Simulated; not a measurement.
**Li (Im-3m): cell relaxations under several functionals in Python**

The task is cell relaxations under several functionals, for Li (Im-3m).

All numbers are computed with an electronic-structure code through its Python package. The levels of theory stand in the script.

**1. Starting point**

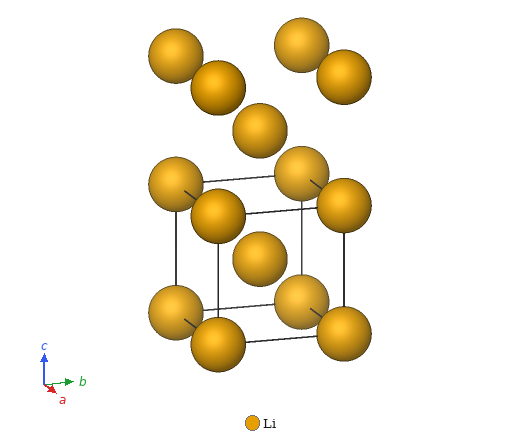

The structure that the script starts from, seen slightly off an axis (lithium amber). 1×1×2 cells are drawn. The cell is the conventional one. Atoms on cell faces are repeated.

No structure file is read: the coordinates are typed or built in the script.

**2. Script**

lattice.py

```python
'''How the lattice of Li depends on the functional.'''

import dft as az
import numpy as np

ECUT = 510
KMESH = (11, 11, 11)
FMAX = 0.02

def edges_and_angles(cell):
    cell = np.asarray(cell)
    a, b, c = np.linalg.norm(cell, axis=1)
    cosines = cell[1] @ cell[2] / (b * c), cell[0] @ cell[2] / (a * c), cell[0] @ cell[1] / (a * b)
    return (a, b, c, *np.degrees(np.arccos(cosines)))

li = (
    az.Lattice.of((-1.75465, 1.75465, 1.75465), (1.75465, -1.75465, 1.75465), (1.75465, 1.75465, -1.75465))
    .atom('Li', (0.0, 0.0, 0.0))
)

model = li.calculation()
model = model.basis(ECUT)
model = model.kpoints(*KMESH).occupations(az.OccupationsMethod.FERMI_DIRAC)
model = model.relax(cell=True, force_tolerance=FMAX)

levels = [('r2scan', 'rvv10'), ('rpbe', 'none'), ('revpbe', 'd3bj'), ('pbe', 'd4')]
print('level            a       b       c    alpha   beta  gamma  V/atom  steps')
for name, dispersion in levels:
    seen = []
    run = model.functional(name, dispersion=dispersion).session().plan()
    res = run.execute(on_event=lambda e: seen.append(e) if e['event'] == 'relax_step' else None)
    cell = res.lattice.cell_ang
    label = name if dispersion == 'none' else f'{name}+{dispersion}'
    print('{:13s} {:7.4f} {:7.4f} {:7.4f} {:6.2f} {:6.2f} {:6.2f}'.format(label, *edges_and_angles(cell)), f'{abs(np.linalg.det(cell)) / len(res.lattice.sites):7.3f} {len(seen):5d}')
```

**3. The calls as engine input**

The engine receives this input (first run):

```yaml
crystal:
  lattice:
    - [-1.75465, 1.75465, 1.75465]
    - [1.75465, -1.75465, 1.75465]
    - [1.75465, 1.75465, -1.75465]
  atoms:
    - { symbol: Li, position: [0.0, 0.0, 0.0] }
basis:
  ecutwfc: 510.0
kpoints:
  mp_grid:
    grid: [11, 11, 11]
hamiltonian:
  xc: r2scan
  dispersion: rvv10
scf:
  occupations:
    method: fermi_dirac
relax:
  f_tol: 0.02
  cell: {}
```

**4. Launch**

Run with:

```console
$ python lattice.py
```

The log of the run:

```text
level            a       b       c    alpha   beta  gamma  V/atom  steps
r2scan+rvv10   3.0073  3.0073  3.0073 109.47 109.47 109.47  20.936     4
rpbe           3.0127  3.0127  3.0127 109.47 109.47 109.47  21.049     4
revpbe+d3bj    2.8261  2.8261  2.8261 109.47 109.47 109.47  17.375     6
pbe+d4         2.9634  2.9634  2.9634 109.47 109.47 109.47  20.032     5
```

Run time: 15 s. Hardware: 1 thread of Arm Neoverse V1, shared host; peak memory 0.37 GiB.

Lines on the test bed's own set-up are left out of the output.

**5. The runs side by side**

One row for each of the 4 runs:

| run | functional | dispersion | energy (eV/atom) | final volume (Å³/atom) | SCF cycles in all | CPU time (s) |
| --- | --- | --- | --- | --- | --- | --- |
| 1 | r2scan | rvv10 | -205.0539 | 20.94 | 18 | 6.6 |
| 2 | rpbe | none | -205.4499 | 21.05 | 15 | 2 |
| 3 | revpbe | d3bj | -205.6166 | 17.37 | 22 | 2.9 |
| 4 | pbe | d4 | -204.7168 | 20.03 | 18 | 3 |

Energies are free energies F = E - TS of the smeared occupations. Totals under unlike functionals or potentials can't be compared directly.

**6. Path of the relaxation of run 1**

Relaxation path:

| step | energy from step 1 (eV/cell) | largest force component (eV/Å) | pressure (GPa) | volume (Å³) |
| --- | --- | --- | --- | --- |
| 1 | 0.0000 | 0.0000 | -0.38 | 21.61 |
| 2 | -0.0005 | 0.0000 | -0.23 | 21.33 |
| 3 | -0.0008 | 0.0000 | 0.01 | 20.94 |
| 4 | -0.0008 | 0.0000 | 0.01 | 20.94 |

Step 1 is the start. Step 4 repeats the geometry before it on a plane-wave basis chosen anew for that cell, so its energy need not be comparable with the rows above.

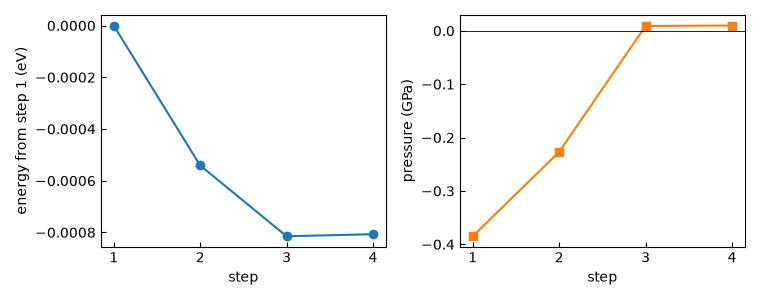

Energy and pressure along the relaxation.

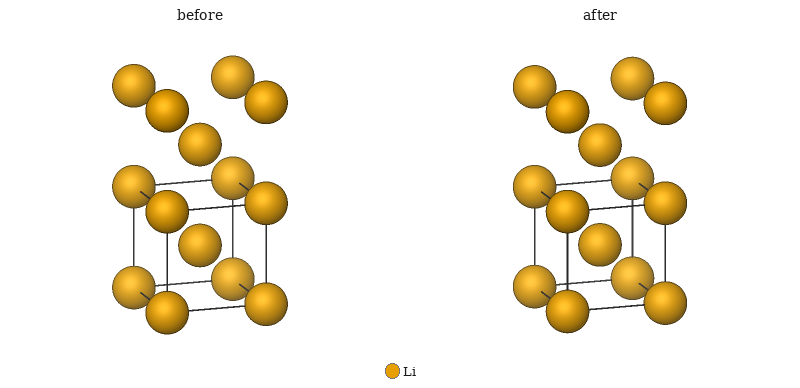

The structure before (left) and after (right) the relaxation, drawn at the same scale. The change is too small to see at this scale.

Lengths and angles in the start's conventional setting:

|  | before | after | change |
| --- | --- | --- | --- |
| a (Å) | 3.509 | 3.473 | -1.0 % |
| b (Å) | 3.509 | 3.473 | -1.0 % |
| c (Å) | 3.509 | 3.473 | -1.0 % |
| volume (Å³/atom) | 21.61 | 20.94 | -3.1 % |
| shortest distance (Å) | 3.039 | 3.007 | -1.0 % |
| space group (0.01 Å) | Im-3m | Im-3m | same |

Forces and stress were held to the start's 48 operations: a distortion of lower symmetry was not tested.

**7. Path of the relaxation of run 4**

The steps of the relaxation:

```csv
step,E - E(step 1) (eV/cell),largest force component (eV/Å),pressure (GPa),volume (Å³)
1,0.0000,0.0000,-0.94,21.61
2,-0.0033,0.0000,-0.57,20.92
3,-0.0049,0.0000,0.06,19.94
4,-0.0049,0.0000,0.00,20.03
5,-0.0049,0.0000,0.00,20.03
```

Step 1 is the start. Step 5 repeats the geometry before it on a plane-wave basis chosen anew for that cell, so its energy need not be comparable with the rows above.

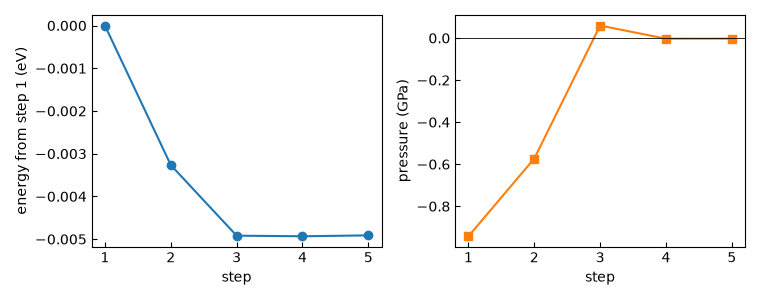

Energy and pressure along the relaxation.

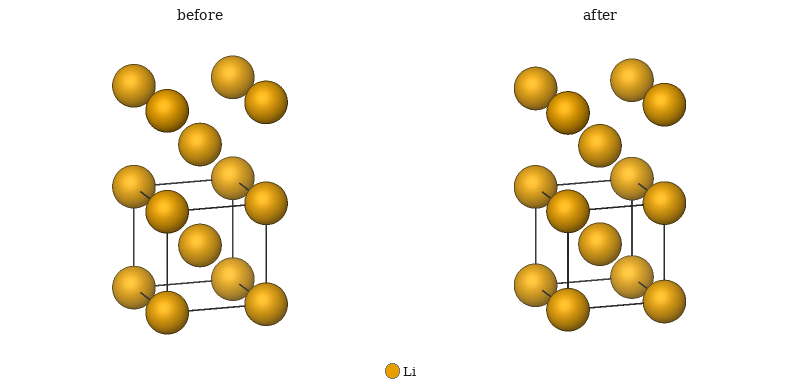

Before and after, at one scale. The change is too small to see at this scale.

Lengths and angles in the start's conventional setting:

|  | before | after | change |
| --- | --- | --- | --- |
| a (Å) | 3.509 | 3.422 | -2.5 % |
| b (Å) | 3.509 | 3.422 | -2.5 % |
| c (Å) | 3.509 | 3.422 | -2.5 % |
| volume (Å³/atom) | 21.61 | 20.03 | -7.3 % |
| shortest distance (Å) | 3.039 | 2.963 | -2.5 % |
| space group (0.01 Å) | Im-3m | Im-3m | same |

Forces and stress were held to the start's 48 operations: a distortion of lower symmetry was not tested.

**8. Summary of results**

| quantity | value |
| --- | --- |
| runs compared | 4 |
| relaxed volume | 17.37 (revpbe d3bj) to 21.05 Å³/atom (rpbe) |

What this shows: From smallest to largest: revPBE+D3BJ (17.37 Å³ an atom, -19.6 % against the start), PBE+D4 (20.03 Å³ an atom, -7.3 % against the start), r2SCAN+RVV10 (20.94 Å³ an atom, -3.1 % against the start) and RPBE (21.05 Å³ an atom, -2.6 % against the start). The spread is 21.1 % in volume. In run 1, over 2 moves the cell shrank by 3.1 % in volume, and the space group stayed Im-3m. In run 4, over 3 moves the cell shrank by 7.3 % in volume, and the space group stayed Im-3m. Notes:
- The mesh is modest for a metal, so energies can be off by several to tens of meV an atom and pressures by half a GPa or more; differences at equal mesh fare better.
- Edges and angles that the script prints are those of the cell as typed, here a primitive one.
